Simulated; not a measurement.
# Charge state −1 of N_i (6-fold void) in AlN (F-43m), part 2 of 2

How does the lattice of AlN (F-43m) respond to N_i (6-fold void) at charge −1, and which states lie at the filling edge? The model is a cell of 54 host atoms with 1 N put in.

Plane-wave PAW DFT, r2SCAN; relaxation and single points of a defect supercell at fixed charge in a uniform background.

So far: The structure; Relaxing the atoms, r2SCAN.

**2. Relaxing the atoms, r2SCAN (continued)**

Level of this step: plane-wave PAW DFT, r2SCAN; relaxation of all atoms of a defect supercell at fixed charge in a uniform background.

The steps of the relaxation:

```
step  energy less that of the first step (eV)  largest force component (eV/Å)
   1                                   0.0000                          8.9951
   2                                  -4.5818                          5.3850
   3                                  -6.9421                          2.4325
   4                                  -7.3905                          1.0569
   5                                  -7.6402                          0.6965
   6                                  -7.9502                          0.6714
   7                                  -8.0648                          0.3885
   8                                  -8.0394                          0.5619
   9                                  -8.1067                          0.3277
  10                                  -8.1481                          0.3700
  11                                  -8.2516                          0.5044
  12                                  -8.4483                          0.7474
  13                                  -8.7576                          0.6302
  14                                  -8.9432                          0.0933
  15                                  -8.9454                          0.0339
  16                                  -8.9444                          0.0459
  17                                  -8.9458                          0.0121
```

Relaxation steps 8, 16 were tried and not accepted.

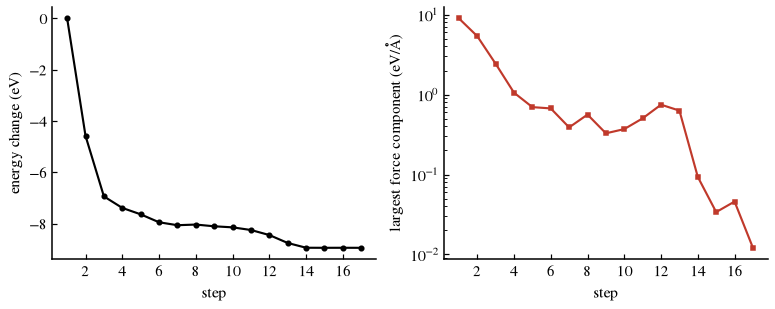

Energy and largest force along the relaxation.

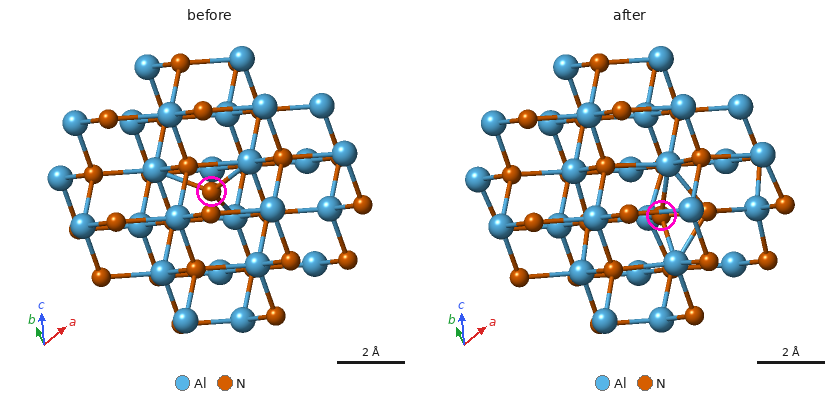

Before and after: the atoms that start within 5 Å of the centre. N55, which moves most, is ringed if it is among them.

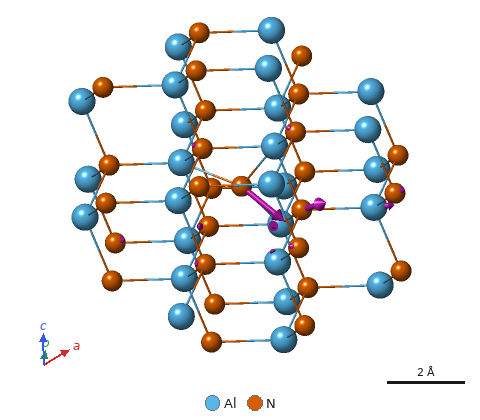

Displacements in the relaxation from the typed sites near the centre, exaggerated, the mean shift taken out; the longest in the cell stands for 1.14 Å.

The atoms that moved most (Å, from the sites as typed, ahead of the random displacement, the mean shift of all atoms taken out):

```
atom      dx      dy      dz  length
 N55  -1.085   0.006   0.348   1.140
  N2  -0.500   0.515  -0.198   0.745
 Al7   0.185  -0.164   0.115   0.273
Al19  -0.124   0.145   0.115   0.223
 N44   0.112  -0.089  -0.004   0.143
 N32  -0.049   0.072  -0.004   0.087
 Al1   0.074   0.034  -0.016   0.083
 N38   0.032  -0.026  -0.069   0.080
```

The largest force component ends at 0.0121 eV/Å, within the tolerance of 0.02 eV/Å. The energy fell by 8.95 eV, counted from the randomly displaced start.

Neighbours of N55 at the end:

```
atom  distance (Å)
  N2         1.491
 Al7         1.736
 Al1         1.890
 Al3         1.892
 N44         2.466
 N38         2.700
 N40         2.702
Al19         2.876
Al43         2.922
Al45         2.925
```

Among the atoms that came to bonding distance: N2–N55 1.49 Å (from 1.81).

**3. Single point**

Defect states can disperse in a cell of this size, so the energy is taken again at a 2×2×2 shifted mesh, on the relaxed structure. This run also reports how far each state near the gap is spread.

The sampling is now a 2×2×2 shifted mesh.

File qm1.point/input.yaml:

```yaml
crystal:
  checkpoint: "../qm1.relax.run"
  host: checkpoint
total_charge: -1
basis:
  ecutwfc: 500
  xc_grid: 2
hamiltonian:
  xc: r2scan
kpoints:
  mp_grid: { grid: [2, 2, 2], shift: [0.5, 0.5, 0.5] }
scf:
  occupations: { method: fermi_dirac, width: 0.01 }
  max_iter: 100
output:
  forces: true
  eigenvalues: true
  charged_corrections:
    epsilon: 4.64
    static_epsilon: 8.52
    defect_position: [0.875, 0.208333, 0.208333]
  eigenstates: { localisation: true }
  populations: true
  band_densities: [{ bands: [v1, v1] }, { bands: [c1, c1] }]
  write_density: true
  write_potential: true
  volumetric_format: npy
  elf: true
checkpoint:
  read: "../qm1.relax.run"
  write: "../qm1.point.run"
  compress: false
  write_wavefunctions: false
  write_every: 100000
```

On the command line:

```sh
$ dft run input.yaml --threads 4 --pin off --max-ram 7536MiB --backend cpu --events-out ev --progress --plain --runs-dir out
```

Numbers of over 12 decimals in the logs are rounded to 6 here.

The log of the run:

```text
[...]
crystal.checkpoint: the structure is that of <dir>, a `relax` run, at its step 17: its result, under r2scan at a charge of -1 e; 55 atoms read, 0 with a starting moment; crystal.structure_sha256 for this input is
[...]
Crystal: 55 atoms, lattice volume = 563.217 Å³
Basis set: ecut = 500 eV, 14331 PW (Γ), exchange–correlation on 144×144×144 points (8 copies of the dense FFT grid, shifted against one another)
Bands: 166, of which v1, the nominal top of the filled ones, is band 111 counted from 1 (110 counted from 0)
Symmetry: 1 space group operations
[...]
k-points: 4 of 8 (time reversal used)
[...]
SCF iter   7: F=-25438.205940 eV  HF=-25438.205940 eV  |F-HF|=4.81e-9  |Δ(HF+E_count)|=   3.04e-8  Δρ=1.69e-6  dr2=1.32e-8  dr2_τ=2.36e-9  ethr=4.50e-11  ⟨swp⟩=15.2  Hψ=4591  notcnv=0
SCF 1 converged in 7 iterations: F = -25438.205940 eV  dr2 = 1.32e-8
[...]
SCF converged after 7 iterations
Free energy (F): -25438.205940 eV
[...]
Internal energy: -25438.205940 eV  (E = F + TS)
E sigma→0 (E₀):  -25438.205940 eV
Fermi energy:    10.085616 eV
[...]
--- Forces (eV/Å), atoms counted from 1 ---
  atom   1  Al     0.02439768     0.02763308    -0.00494133
  atom   2  N      0.16856669    -0.13983134    -0.02257135
  atom   3  Al    -0.00264804    -0.00473092     0.01746459
  atom   4  N     -0.03698719    -0.02961206    -0.03703007
  [... 2 atoms left out ...]
  atom   7  Al     0.00488007    -0.00008455     0.00786773
  [... 32 atoms left out ...]
  atom  40  N     -0.03758963    -0.00797680    -0.10060762
  [... 2 atoms left out ...]
  atom  43  Al     0.04784658     0.03562907     0.04030390
  atom  44  N     -0.01692253    -0.05357756     0.09571281
  atom  45  Al     0.04990599     0.01873286     0.04662459
  [... 9 atoms left out ...]
  atom  55  N     -0.12362676     0.17084328    -0.01618387
  max |Σ_I F_I| component: 2.48e-2 eV/Å
--- Charged-cell corrections in eV (Makov–Payne, q = -1.000 e, ε = 4.640 of the electrons, 8.520 with the ions) ---
[...]
E_corr1          = +0.542689  (monopole, q²α_M/2εL)
  F Makov-Payne    = n/a  (the rows are of the electrons' constant alone; dft place-levels tells what screens the charge)
[...]
--- Band table (eV) ---
[...]
[... further k-points left out ...]
--- Löwdin populations: 55 sites ---
  site symbol       q [e]
     0     Al      1.8429
     1      N      5.7986
     2     Al      1.8437
     3      N      6.0631
  [... 2 atoms left out ...]
     6     Al      1.8699
  [... 32 atoms left out ...]
    39      N      6.0723
  [... 2 atoms left out ...]
    42     Al      1.8646
    43      N      6.0815
    44     Al      1.8649
  [... 9 atoms left out ...]
    54      N      5.7987
  spilling = 0.008758 (of n_electrons = 222.000000)
--- Band densities, each state counted as filled ---
  window                                       electrons  max residual (eV)  cut levels
  bands: [v1, v1]                               2.000000             1.8e-9           0
  bands: [c1, c1]                               2.000000             1.9e-4           0
```

Wall time 48 s (4 threads of Arm Neoverse V1, shared host); peak memory 2.5 GiB; 3 min of CPU time.

The column dr2 measures how far the density is from self-consistency, as an energy; F and HF (Harris–Foulkes) agree once it is small.

Under r2SCAN at a 2×2×2 shifted mesh the largest force component on this structure is 0.17 eV/Å, so it isn't at rest in these settings.

From eigenstates.tsv, first k-point; energies on the run's zero. The participation number counts the atoms that a state is spread over, of 55; bands count from 0.

```
spin  band  energy (eV)  occupation  participation  largest share on  share
both   105        6.585        2.00           17.6               N40   0.10
both   106        6.595        2.00           32.0               N50   0.05
both   107        6.785        2.00           25.0               N26   0.06
both   108        6.885        2.00           20.6                N2   0.10
both   109        8.303        2.00            4.6                N2   0.32
both   110        8.733        2.00            4.3                N2   0.33
both   111       11.760        0.00           44.0               Al7   0.04
both   112       11.951        0.00           43.8              Al49   0.05
both   113       12.004        0.00           50.0              Al25   0.03
both   114       12.176        0.00           50.0              Al35   0.03
both   115       12.668        0.00           49.8              Al51   0.03
```

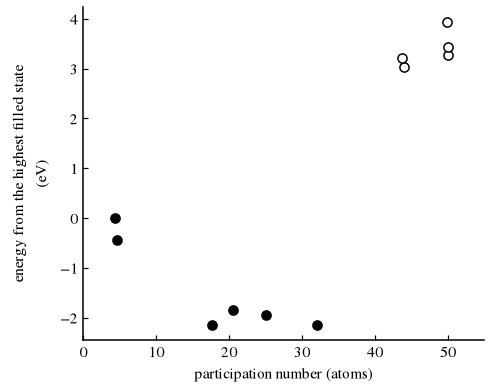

States next to the filling edge at the first k-point: energy against spread. Filled marks are occupied, open marks empty.

Under r2SCAN at the first k-point of a 2×2×2 shifted mesh, the highest filled state is spread over 4 of 55 atoms, and the lowest empty one, 3.03 eV above it, is spread over 44 of 55 atoms.

Löwdin populations of the atoms near the centre, and their excess over far atoms of the same element, which can also hold differences between inequivalent host sites (the log counts sites from 0):

```
atom  distance from the centre (Å)  electrons  excess
 N55                          1.14      5.799  -0.271
 Al3                          1.77      1.844  -0.035
Al45                          1.82      1.865  -0.014
 N40                          1.88      6.072   0.002
 Al7                          1.93      1.870  -0.009
 N44                          1.93      6.082   0.012
  N2                          2.41      5.799  -0.271
 Al1                          2.76      1.843  -0.036
```

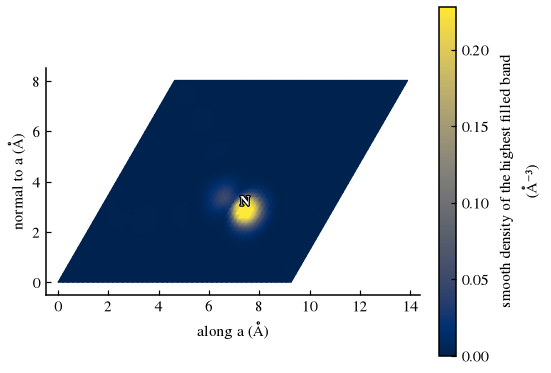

Smooth density of the highest filled band in the ac plane at fractional y = 0.208, through the centre, with atoms of N within 0.45 Å of it.

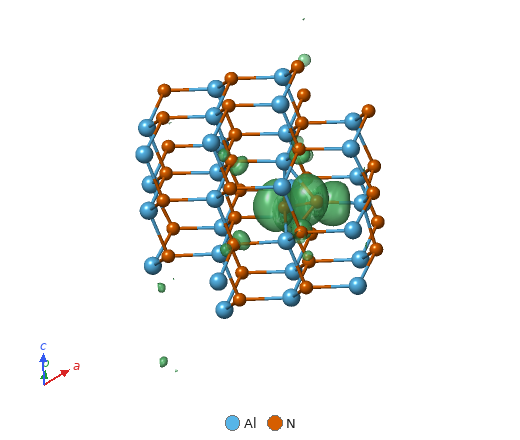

Surface of smooth density of the highest filled band = 0.039 Å⁻³, which holds about 70 % of the integral of its size. Atoms within 5.5 Å of the centre are drawn.

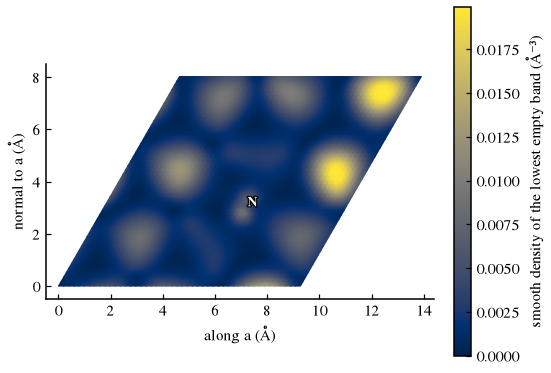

Smooth density of the lowest empty band in the ac plane at fractional y = 0.208, through the centre, with atoms of N within 0.45 Å of it.

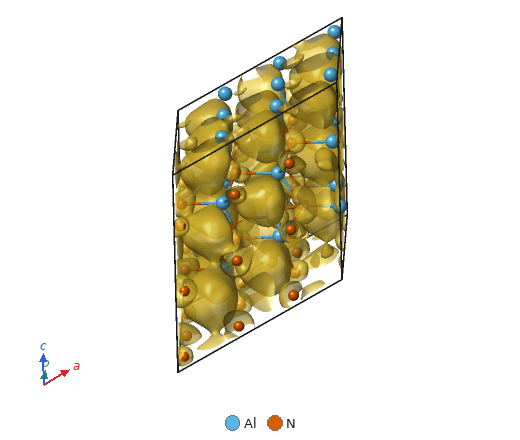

Surface of smooth density of the lowest empty band = 0.0036 Å⁻³, which holds about 70 % of the integral of its size. Bonds to atoms that aren't drawn are left out.

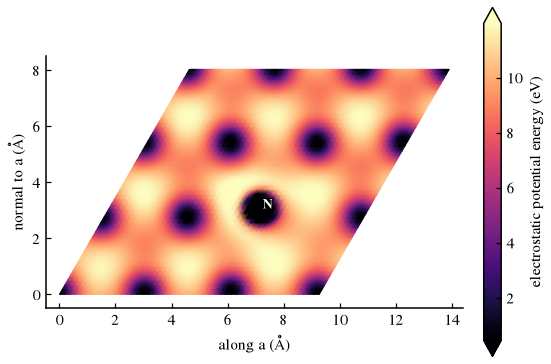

Electrostatic potential energy in the ac plane at fractional y = 0.208, through the centre, with atoms of N within 0.45 Å of it. With pseudopotentials it is smooth inside the atoms' cores, unlike the true potential.

From the caveats of place-levels on the r2SCAN run of this state at a 2×2×2 shifted mesh, each cut to its opening words:

- charge −1: its alignment with the host at atomic sites is doubtful: the mean over the far sites moves by +0.1318 eV from their farther parts to their nearer, more than [...]
- charge −1: the far atoms show a dipole or second moment of the defect's charge, for which the correction takes or leaves out 0.482 eV: further moments aren't read, and [...]
- charge −1: its displacements don't fall off away from the defect: farther atoms stand 0.024 Å off the host's places

**4. Summary of results**

```yaml
charge: −1
total_moment: none, the run has no spin polarisation
energy_gained_in_the_first_finished_relaxation_of_this_state_as_set_up: 8.95 eV, from the start as set up
largest_displacement_from_the_places_given_at_the_start: 1.14 Å
neighbours_of_n55: N 1.49, Al 1.74, Al 1.89, Al 1.89, N 2.47, N 2.70, N 2.70 Å
correction_by_place_levels_image_charge_and_alignment_r2scan: 0.12 eV
highest_filled_state_at_the_first_k_point: spread over 4 of 55 atoms
lowest_empty_state_at_the_first_k_point: 3.03 eV above it, spread over 44 of 55 atoms
```

In words: At charge −1 the cell relaxes by 8.95 eV from its start (a figure that depends in part on that start) in its first finished relaxation; after the last one (r2SCAN) atoms stand up to 1.14 Å from the places given at the start; at the first k-point the highest filled state is spread over 4 of 55 atoms and the lowest empty one lies 3.03 eV above it. place-levels (r2SCAN) holds charge −1 at 0 μB (lowest) and 2 μB (1.72 eV over the lowest), and puts (0/−1) at 2.59 eV and (−1/−2) at 4.89 eV (no change of the lowest state) above the valence top, with a gap of 3.93 eV. The energy fell by 8.946 eV from the randomly displaced start; against the sites as typed, N55 ends farthest off, by 1.14 Å, once the mean shift is taken out. N55 ends 1.14 Å from where it was put, so the defect's name tells the start alone. Against a neutral run at the same places, place-levels reads the difference in charge as narrow (0.84 Å where it is widest against the cell, wide from 1.31 Å); the carrier so read can be that of either run. What this leaves open: r2SCAN makes the gap too small and tends to spread out bound carriers; force components of up to 0.17 eV/Å remain in a run at the final settings.

[Logs are printed without paths, hosts, clocks, repeated set-up lines and the standing remarks that a program may print on its own settings, such as how far it seeks lower states.]

[Hosts, paths, dates, database ids (printed as entryN), source tags and the programs' standing remarks are cut or masked in the printed files.]

[A defect's name tells the site on which it was built; relaxed atoms can leave that site.]

[For some hosts the program warned that the k-mesh of the response run may be too coarse for force constants and the static dielectric constant; such warnings are not shown here.]
